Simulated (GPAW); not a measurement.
Consider GeS (Pnma).

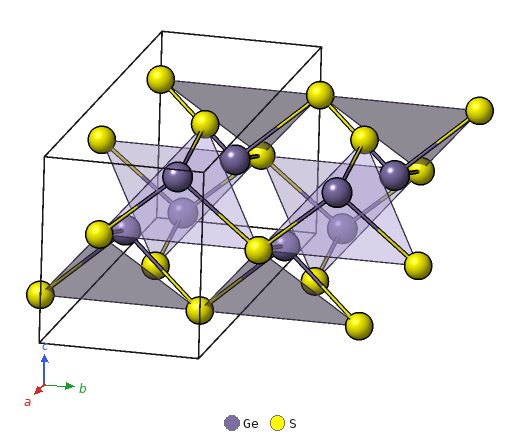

The structure (germanium purple, sulfur yellow). 1×2×1 cells are drawn. Some periodic images of atoms are drawn too.

```xyz
8
Lattice="10.4810 0.0000 0.0000 0.0000 3.6460 0.0000 0.0000 0.0000 4.2990" Properties=species:S:1:pos:R:3 pbc="T T T"
Ge    9.2013    2.7345    3.7500
Ge    6.5202    0.9115    1.6005
Ge    3.9608    2.7345    2.6985
Ge    1.2797    0.9115    0.5490
S     1.5774    2.7345    2.1396
S     3.6631    0.9115    4.2891
S     6.8179    2.7345    0.0099
S     8.9036    0.9115    2.1594
```

Absorber: atom 5, with 2 Ge at 2.44 Å and 1 Ge at 2.45 Å (distorted pyramidal, site symmetry m). Method: GPAW, PBE, full core hole (charged cell), 16-atom cell with 5.6 Å between holes, 5×5×3 k points, dipole transitions, Gaussian full width 0.9 eV up to 4 eV, rising linearly to 3.5 eV at 25 eV.

Predict the near-edge structure at the S K edge.

Main maxima up to 24 eV above the zero (height): 1.9 eV (2.43), 8.5 eV (0.86), 11.9 eV (0.90) and 18.9 eV (0.97). A K edge sees empty p states on the absorber. The total-energy difference plus the lowest empty eigenvalue puts the zero at 2483.37 eV. One term is added: -16.94 eV, since the hole is spin-paired here and a spin-polarised one costs that much less in the free atom (computed apart). The photon energy is then 2466.43 eV. The functional and the charged cell's background leave an error of a few eV in such absolute values.

The S K spectrum (energy from the lowest empty level; intensity scaled to a mean of 1 over the first 20 eV; polarised curves are means over the symmetry-equivalent atoms):

```csv
E (eV),isotropic,ε ∥ x,ε ∥ y,ε ∥ z
-2.0,0.00,0.00,0.00,0.00
-0.5,0.05,0.04,0.06,0.06
1.0,2.01,1.72,2.24,2.07
2.5,1.91,1.66,2.16,1.91
4.0,1.07,1.36,1.15,0.70
5.5,0.57,0.48,0.56,0.66
7.0,0.61,0.81,0.52,0.50
8.5,0.86,0.82,1.07,0.69
10.0,0.78,0.72,0.74,0.88
11.5,0.89,0.91,0.72,1.04
13.0,0.87,0.77,0.84,0.98
14.5,0.83,0.75,0.86,0.89
16.0,0.88,0.88,0.91,0.84
17.5,0.94,1.05,0.91,0.84
19.0,0.97,1.01,0.96,0.94
20.5,0.92,0.88,0.90,0.99
22.0,0.84,0.82,0.80,0.91
23.5,0.78,0.81,0.73,0.82
25.0,0.79,0.80,0.74,0.83
26.5,0.79,0.76,0.77,0.85
28.0,0.77,0.70,0.82,0.78
29.5,0.76,0.72,0.85,0.71
```

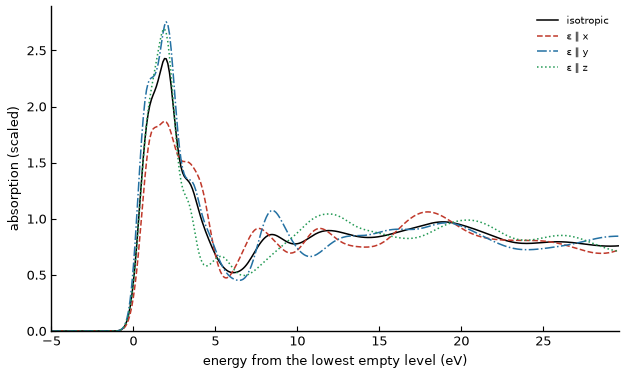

The S K edge.

The holes are only 5.6 Å apart, so the shape is probably not converged with cell size; no larger cell was run here. The mesh is coarse (0.23 Å⁻¹ between points), so small maxima may be mesh ripples. The structure is a published determination, not relaxed.

Measured cost of the runs behind these results (GPAW, PBE, GeS, cutoff 430 eV), all on 4 MPI ranks of Arm Neoverse V2, shared host:

| run | atoms | k-mesh | spectrum's k-mesh | empty bands | core hole | wall time |
| --- | --- | --- | --- | --- | --- | --- |
| SCF | 8 | 3×7×6 | – | – | – | 30 s |
| core-level spectrum | 16 | 3×3×2 | 5×5×3 | 198 | FCH | 6.4 min |

[Banner, clock and machine lines of the logs are left out without a mark of their own.]

[Logs are printed without paths, hosts, clocks, repeated set-up lines and the standing remarks that a program may print on its own settings, such as how far it seeks lower states.]

[Hosts, paths, dates, database ids (printed as entryN), source tags and the programs' standing remarks are cut or masked in the printed files.]

[Lists of maxima count a maximum above −3 eV only where it reaches 4 % of the highest in the window and stands out from its surroundings by 2 % of it (1.5 % where it reaches 55 %); shoulders and weaker maxima are passed over, and of the rest the first, up to two pre-edge ones and the few strongest are named.]
